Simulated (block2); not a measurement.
**CH2ClF (chlorofluoromethane) at DMRG/STO-3G**

What is the vertical electron affinity of CH2ClF (chlorofluoromethane) at DMRG/STO-3G? The job is set up through a Python script.

Program for the calculation: block2 0.5.4.

3 further runs of the same task are left out: 3 set aside as unsound or not needed.

## 1. The molecule

CH2ClF: 5 atoms, total charge 0, spin state singlet. SMILES: `FCCl`. The shape is that of a PBE0-D4/def2-TZVP optimisation.

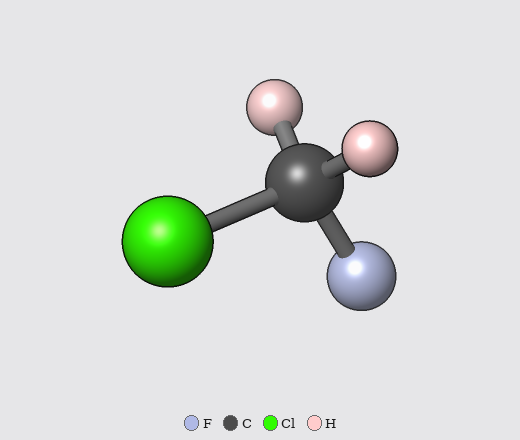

Viewed from a chosen angle; fluorine light blue, carbon dark grey, chlorine green, hydrogen pink.

## 2. The energy at DMRG/STO-3G

Contents of block2_dmrg.py:

```python
import numpy as np
from pyscf import cc, dft, gto, mcscf, mp, scf
from pyblock2._pyscf.ao2mo import integrals as itg
from pyblock2.driver.core import DMRGDriver, SymmetryTypes

geom = """
F     -1.83388472     1.05922929     1.44847507
C      0.15790551     0.16879034     0.10973640
Cl    -0.79929746    -2.32982444    -1.88606006
H      1.57249780    -0.57183113     1.40894200
H      0.90275996     1.67367374    -1.08107452
"""
mol = gto.M(
    atom=geom,
    basis="sto-3g",
    unit="bohr",
    charge=0,
    spin=0,
    verbose=4,
)
print("basis functions               : %d" % (mol.nao))
mf = scf.RHF(mol)
mf.conv_tol = 1e-10
mf.max_cycle = 200
mf.kernel()
if not mf.converged:
    mf = mf.newton().run(mf.mo_coeff, mf.mo_occ)
print(f"SCF energy                    : {mf.e_tot:.10f}")
# MP2, CCSD and CCSD(T) with the same frozen core
ref = mf
pt = mp.MP2(ref, frozen=7).run()
mycc = cc.CCSD(ref, frozen=7)
mycc.max_cycle = 150
mycc.kernel()
print(f"E(MP2)                        : {pt.e_tot:.10f}")
if mycc.converged:
    print(f"E(CCSD)                       : {mycc.e_tot:.10f}")
    print(f"E(CCSD(T))                    : {mycc.e_tot + mycc.ccsd_t():.10f}")
    print(f"T1                            : {mycc.get_t1_diagnostic():.4f}")
# a few density functionals on the same geometry and basis
ks = dft.RKS(mol, xc="lda,vwn5").set(conv_tol=1e-9, verbose=3).run()
if ks.converged:
    print("E(SVWN5)                      : %.8f" % (ks.e_tot))
ks = dft.RKS(mol, xc="blyp").set(conv_tol=1e-9, verbose=3).run()
if ks.converged:
    print("E(BLYP)                       : %.8f" % (ks.e_tot))
ks = dft.RKS(mol, xc="tpss").set(conv_tol=1e-9, verbose=3).run()
if ks.converged:
    print("E(TPSS)                       : %.8f" % (ks.e_tot))
ncas, n_elec, spin, ecore, h1e, g2e, orb_sym = itg.get_rhf_integrals(mf, ncore=7, ncas=14, pg_symm=False, g2e_symm=1)
dmrg = DMRGDriver(scratch="./tmp", symm_type=SymmetryTypes.SU2, stack_mem=1500 << 20, n_threads=1)
# order the orbitals along the chain
idx = dmrg.orbital_reordering(h1e, g2e, method="fiedler")
print("orbital order:", idx.tolist())
h1e = h1e[np.ix_(idx, idx)]
g2e = g2e[np.ix_(idx, idx, idx, idx)]
orb_sym = np.array(orb_sym)[idx]
dmrg.initialize_system(n_sites=ncas, n_elec=n_elec, spin=spin, orb_sym=orb_sym)
mpo = dmrg.get_qc_mpo(h1e=h1e, g2e=g2e, ecore=ecore, iprint=1)
occs = np.array([1.9] * 10 + [0.1] * 4)[idx]
psi = dmrg.get_random_mps(tag="GS", bond_dim=100, nroots=1, occs=occs)
bond_dims = [100] * 3 + [200] * 3
noises = [0.0001] * 3 + [1e-05] * 3 + [0]
thrds = [1e-09] * 6
e = dmrg.dmrg(mpo, psi, n_sweeps=12, tol=1e-07, bond_dims=bond_dims, noises=noises, thrds=thrds, iprint=1)
ms, dws, es = dmrg.get_dmrg_results()
print("DW                            : %.3e" % (dws[-1]))
print("total energy                  : %.10f" % (e))
dm1 = dmrg.get_1pdm(psi)
print("NOONs                         :", np.round(np.linalg.eigvalsh(dm1)[::-1], 5).tolist())
c_act = mf.mo_coeff[:, 7:21][:, idx]
dm_ao = c_act @ dm1 @ c_act.T + 2 * mf.mo_coeff[:, :7] @ mf.mo_coeff[:, :7].T
print("dipole / D                    :", np.round(scf.hf.dip_moment(mol, dm_ao, verbose=0), 4).tolist())
print(f"largest bipartite entropy     : {max(dmrg.get_bipartite_entanglement(psi)):.4f}")
# exact diagonalisation in the same space
ci = mcscf.CASCI(mf, 14, (10, 10))
ci.fix_spin_(ss=0)
ci.fcisolver.conv_tol = 1e-10
ci.fcisolver.max_cycle = 200
ci.kernel()
print("FCI energy                    : %.10f" % (ci.e_tot))
```

Started as:

```
python block2_dmrg.py
```

The program printed:

```text
[INPUT] verbose = 4
[INPUT] num. atoms = 5
[INPUT] num. electrons = 34
[INPUT] charge = 0
[INPUT] spin (= nelec alpha-beta = 2S) = 0
[INPUT] symmetry False subgroup None
[INPUT] Mole.unit = bohr
[INPUT] Symbol           X                Y                Z      unit          X                Y                Z       unit  Magmom
[INPUT]  1 F     -0.970450001278   0.560520001407   0.766499997630 AA   -1.833884720000   1.059229290000   1.448475070000 Bohr   0.0
[INPUT]  2 C      0.083559997371   0.089320001351   0.058070002088 AA    0.157905510000   0.168790340000   0.109736400000 Bohr   0.0
[INPUT]  3 Cl    -0.422970000578  -1.232889999092  -0.998060002178 AA   -0.799297460000  -2.329824440000  -1.886060060000 Bohr   0.0
[INPUT]  4 H      0.832129999982  -0.302600002491   0.745579997908 AA    1.572497800000  -0.571831130000   1.408942000000 Bohr   0.0
[INPUT]  5 H      0.477719997763   0.885670001723  -0.572079999290 AA    0.902759960000   1.673673740000  -1.081074520000 Bohr   0.0

nuclear repulsion = 101.6698892473
number of shells = 13
number of NR pGTOs = 63
number of NR cGTOs = 21
basis = sto-3g
ecp = {}
CPU time:         0.38
basis functions               : 21

******** <class 'pyscf.scf.hf.RHF'> ********
method = RHF
initial guess = minao
damping factor = 0
level_shift factor = 0
DIIS = <class 'pyscf.scf.diis.CDIIS'>
diis_start_cycle = 1
diis_space = 8
diis_damp = 0
SCF conv_tol = 1e-10
SCF conv_tol_grad = None
SCF max_cycles = 200
direct_scf = True
direct_scf_tol = 1e-13
chkfile to save SCF result = tmpa7_6s5xd
max_memory 1800 MB (current use 110 MB)
Set gradient conv threshold to 1e-05
Initial guess from minao.
init E= -591.036685060723
  HOMO = -0.359344905100777  LUMO = 0.234465497037132  gap/eV = 16.15840
cycle= 1 E= -591.058609959477  delta_E= -0.0219  |g|= 0.514  |ddm|=  2.6
  HOMO = -0.373194421826422  LUMO = 0.278770264515577  gap/eV = 17.74086
cycle= 2 E= -591.160243720161  delta_E= -0.102  |g|= 0.163  |ddm|= 0.958
  HOMO = -0.382579054755145  LUMO = 0.366417599860713  gap/eV = 20.38124
cycle= 3 E= -591.168667561757  delta_E= -0.00842  |g|= 0.0295  |ddm|= 0.215
  HOMO = -0.390957938932179  LUMO = 0.365289283070971  gap/eV = 20.57854
cycle= 4 E= -591.169298644439  delta_E= -0.000631  |g|= 0.00388  |ddm|= 0.0874
  HOMO = -0.390775910548577  LUMO = 0.364997582401781  gap/eV = 20.56564
cycle= 5 E= -591.169310167659  delta_E= -1.15e-05  |g|= 0.000757  |ddm|= 0.0112
  HOMO = -0.390634568871608  LUMO = 0.365309360293081  gap/eV = 20.57028
cycle= 6 E= -591.169310568155  delta_E= -4e-07  |g|= 8.78e-05  |ddm|= 0.00219
  HOMO = -0.390632322926944  LUMO = 0.36528121671864  gap/eV = 20.56946
cycle= 7 E= -591.169310573907  delta_E= -5.75e-09  |g|= 1.8e-05  |ddm|= 0.000257
  HOMO = -0.390632724876987  LUMO = 0.365288036759774  gap/eV = 20.56965
cycle= 8 E= -591.169310574185  delta_E= -2.78e-10  |g|= 4.43e-06  |ddm|= 5.55e-05
  HOMO = -0.390632306627137  LUMO = 0.365286206151337  gap/eV = 20.56959
cycle= 9 E= -591.169310574202  delta_E= -1.72e-11  |g|= 5.09e-07  |ddm|= 1.58e-05
  HOMO = -0.390632471537633  LUMO = 0.365286285305262  gap/eV = 20.56960
Extra cycle  E= -591.169310574202  delta_E= -1.14e-13  |g|= 2e-07  |ddm|= 1.16e-06
converged SCF energy = -591.169310574202
SCF energy                    : -591.1693105742

******** <class 'pyscf.mp.mp2.RMP2'> ********
nocc = 10, nmo = 14
frozen orbitals 7
max_memory 1800 MB (current use 125 MB)
E(RMP2) = -591.245604734921  E_corr = -0.076294160718469
E(SCS-RMP2) = -591.253363017058  E_corr = -0.0840524428552669
E_corr(same-spin) = -0.00865448077718757
E_corr(oppo-spin) = -0.0676396799412815

******** <class 'pyscf.cc.ccsd.CCSD'> ********
CC2 = 0
CCSD nocc = 10, nmo = 14
frozen orbitals 7
max_cycle = 150
direct = 0
conv_tol = 1e-07
conv_tol_normt = 1e-05
diis_space = 6
diis_start_cycle = 0
diis_start_energy_diff = 1e+09
max_memory 1800 MB (current use 125 MB)
Init t2, MP2 energy = -591.245604733553  E_corr(MP2) -0.0762941593511626
Init E_corr(CCSD) = -0.0762941593511822
cycle = 1  E_corr(CCSD) = -0.0915042739215248  dE = -0.0152101146  norm(t1,t2) = 0.0412534
cycle = 2  E_corr(CCSD) = -0.0971753125091937  dE = -0.00567103859  norm(t1,t2) = 0.0149767
cycle = 3  E_corr(CCSD) = -0.0998850437491136  dE = -0.00270973124  norm(t1,t2) = 0.0061523
cycle = 4  E_corr(CCSD) = -0.100324303487158  dE = -0.000439259738  norm(t1,t2) = 0.00149119
cycle = 5  E_corr(CCSD) = -0.100314550952138  dE = 9.75253502e-06  norm(t1,t2) = 0.000428487
cycle = 6  E_corr(CCSD) = -0.100317211263992  dE = -2.66031185e-06  norm(t1,t2) = 8.08121e-05
cycle = 7  E_corr(CCSD) = -0.100318251506352  dE = -1.04024236e-06  norm(t1,t2) = 2.60598e-05
cycle = 8  E_corr(CCSD) = -0.100318131733563  dE = 1.19772789e-07  norm(t1,t2) = 8.39745e-06
cycle = 9  E_corr(CCSD) = -0.100317973500109  dE = 1.58233454e-07  norm(t1,t2) = 3.07957e-06
cycle = 10  E_corr(CCSD) = -0.100317927901291  dE = 4.55988184e-08  norm(t1,t2) = 6.2916e-07
CCSD converged
E(CCSD) = -591.2696285021036  E_corr = -0.100317927901291
E(MP2)                        : -591.2456047349
E(CCSD)                       : -591.2696285021
CCSD(T) correction = -0.00156347786974952
E(CCSD(T))                    : -591.2711919800
T1                            : 0.0075
radial grids:
    Treutler-Ahlrichs [JCP 102, 346 (1995); DOI:10.1063/1.469408] (M4) radial grids

becke partition: Becke, JCP 88, 2547 (1988); DOI:10.1063/1.454033
pruning grids: <function nwchem_prune at 0x735d380bfb00>
grids dens level: 3
symmetrized grids: False
atomic radii adjust function: <function treutler_atomic_radii_adjust at 0x735d380f00e0>
tot grids = 66880
converged SCF energy = -589.843951930988
E(SVWN5)                      : -589.84395193
radial grids:
    Treutler-Ahlrichs [JCP 102, 346 (1995); DOI:10.1063/1.469408] (M4) radial grids

becke partition: Becke, JCP 88, 2547 (1988); DOI:10.1063/1.454033
pruning grids: <function nwchem_prune at 0x735d380bfb00>
grids dens level: 3
symmetrized grids: False
atomic radii adjust function: <function treutler_atomic_radii_adjust at 0x735d380f00e0>
tot grids = 66880
converged SCF energy = -592.28037614461
E(BLYP)                       : -592.28037614
radial grids:
    Treutler-Ahlrichs [JCP 102, 346 (1995); DOI:10.1063/1.469408] (M4) radial grids

becke partition: Becke, JCP 88, 2547 (1988); DOI:10.1063/1.454033
pruning grids: <function nwchem_prune at 0x735d380bfb00>
grids dens level: 3
symmetrized grids: False
atomic radii adjust function: <function treutler_atomic_radii_adjust at 0x735d380f00e0>
tot grids = 66880
converged SCF energy = -592.442502975919
E(TPSS)                       : -592.44250298
orbital order: [8, 1, 9, 10, 7, 4, 2, 5, 0, 11, 6, 3, 13, 12]
integral symmetrize error =  0.0
integral cutoff error =  0.0
mpo terms =      22162

Build MPO | Nsites =    14 | Nterms =      22162 | Algorithm = FastBIP | Cutoff = 1.00e-20
 Site =     0 /    14 .. Mmpo =    14 DW = 0.00e+00 NNZ =       14 SPT = 0.0000 Tmvc = 0.001 T = 0.002
 Site =     1 /    14 .. Mmpo =    50 DW = 0.00e+00 NNZ =       56 SPT = 0.9200 Tmvc = 0.001 T = 0.003
 Site =     2 /    14 .. Mmpo =    72 DW = 0.00e+00 NNZ =      765 SPT = 0.7875 Tmvc = 0.001 T = 0.004
 Site =     3 /    14 .. Mmpo =   102 DW = 0.00e+00 NNZ =      878 SPT = 0.8804 Tmvc = 0.001 T = 0.004
 Site =     4 /    14 .. Mmpo =   140 DW = 0.00e+00 NNZ =     1295 SPT = 0.9093 Tmvc = 0.001 T = 0.005
 Site =     5 /    14 .. Mmpo =   186 DW = 0.00e+00 NNZ =     1728 SPT = 0.9336 Tmvc = 0.001 T = 0.005
 Site =     6 /    14 .. Mmpo =   240 DW = 0.00e+00 NNZ =     2139 SPT = 0.9521 Tmvc = 0.001 T = 0.005
 Site =     7 /    14 .. Mmpo =   186 DW = 0.00e+00 NNZ =     9801 SPT = 0.7804 Tmvc = 0.002 T = 0.009
 Site =     8 /    14 .. Mmpo =   140 DW = 0.00e+00 NNZ =     1733 SPT = 0.9334 Tmvc = 0.001 T = 0.003
 Site =     9 /    14 .. Mmpo =   102 DW = 0.00e+00 NNZ =     1299 SPT = 0.9090 Tmvc = 0.000 T = 0.002
 Site =    10 /    14 .. Mmpo =    72 DW = 0.00e+00 NNZ =      877 SPT = 0.8806 Tmvc = 0.000 T = 0.001
 Site =    11 /    14 .. Mmpo =    50 DW = 0.00e+00 NNZ =      507 SPT = 0.8592 Tmvc = 0.000 T = 0.001
 Site =    12 /    14 .. Mmpo =    14 DW = 0.00e+00 NNZ =      251 SPT = 0.6414 Tmvc = 0.000 T = 0.000
 Site =    13 /    14 .. Mmpo =     1 DW = 0.00e+00 NNZ =       14 SPT = 0.0000 Tmvc = 0.000 T = 0.000
Ttotal =      0.044 Tmvc-total = 0.011 MPO bond dimension =   240 MaxDW = 0.00e+00
NNZ =        21357 SIZE =       193236 SPT = 0.8895

Rank =     0 Ttotal =      0.045 MPO method = FastBipartite bond dimension =     240 NNZ =        21357 SIZE =       193236 SPT = 0.8895

Sweep =    0 | Direction =  forward | Bond dimension =  100 | Noise =  1.00e-04 | Dav threshold =  1.00e-09
Time elapsed =      0.467 | E =    -591.2251431531 | DW = 2.62916e-10

Sweep =    1 | Direction = backward | Bond dimension =  100 | Noise =  1.00e-04 | Dav threshold =  1.00e-09
Time elapsed =      1.804 | E =    -591.2700945987 | DE = -4.50e-02 | DW = 2.53986e-06

Sweep =    2 | Direction =  forward | Bond dimension =  100 | Noise =  1.00e-04 | Dav threshold =  1.00e-09
Time elapsed =      3.114 | E =    -591.2710986451 | DE = -1.00e-03 | DW = 4.64742e-06

Sweep =    3 | Direction = backward | Bond dimension =  200 | Noise =  1.00e-05 | Dav threshold =  1.00e-09
Time elapsed =      5.682 | E =    -591.2716256349 | DE = -5.27e-04 | DW = 3.58467e-07

Sweep =    4 | Direction =  forward | Bond dimension =  200 | Noise =  1.00e-05 | Dav threshold =  1.00e-09
Time elapsed =      9.046 | E =    -591.2716411139 | DE = -1.55e-05 | DW = 9.53210e-07

Sweep =    5 | Direction = backward | Bond dimension =  200 | Noise =  1.00e-05 | Dav threshold =  1.00e-09
Time elapsed =     12.290 | E =    -591.2716461101 | DE = -5.00e-06 | DW = 1.12957e-06

Sweep =    6 | Direction =  forward | Bond dimension =  200 | Noise =  0.00e+00 | Dav threshold =  1.00e-08
Time elapsed =     14.974 | E =    -591.2716469199 | DE = -8.10e-07 | DW = 1.00465e-06

Sweep =    7 | Direction = backward | Bond dimension =  200 | Noise =  0.00e+00 | Dav threshold =  1.00e-08
Time elapsed =     17.669 | E =    -591.2716472228 | DE = -3.03e-07 | DW = 1.01334e-06

Sweep =    8 | Direction =  forward | Bond dimension =  200 | Noise =  0.00e+00 | Dav threshold =  1.00e-08
Time elapsed =     20.456 | E =    -591.2716472414 | DE = -1.86e-08 | DW = 1.01426e-06

DW                            : 1.014e-06
total energy                  : -591.2716472414
NOONs                         : [1.99953, 1.9994, 1.99914, 1.99823, 1.99709, 1.99374, 1.98277, 1.97559, 1.96888, 1.96507, 0.03919, 0.03513, 0.02414, 0.02209]
dipole / D                    : [1.1657, 1.2173, 0.7842]
largest bipartite entropy     : 0.2949

******** <class 'pyscf.mcscf.casci.CASCI'> ********
CAS (10e+10e, 14o), ncore = 7, nvir = 0
natorb = False
canonicalization = True
sorting_mo_energy = False
max_memory 1800 MB (current use 540 MB)
******** <class 'pyscf.fci.addons.SpinPenaltyFCISolver'> ********
max. cycles = 200
conv_tol = 1e-10
davidson only = True
linear dependence = 1e-12
level shift = 0.001
max iter space = 12
max_memory 1800 MB
nroots = 1
pspace_size = 400
spin = None
Density matrix diagonal elements [1.99641313 1.99392764 1.98724205 1.9836668  1.97636297 1.97656805
 1.99267309 1.97995318 1.99585815 1.99521247 0.03865058 0.03482206
 0.02440571 0.02424412]
CASCI converged
CASCI E = -591.271653682698  E(CI) = -85.0216581579554  S^2 = 0.0000000
FCI energy                    : -591.2716536827
```

It took 37 s on 1 thread of Intel Xeon 6975P-C (Granite Rapids), shared host; peak memory 0.54 GiB.

(Continued in part 2 of 2.)
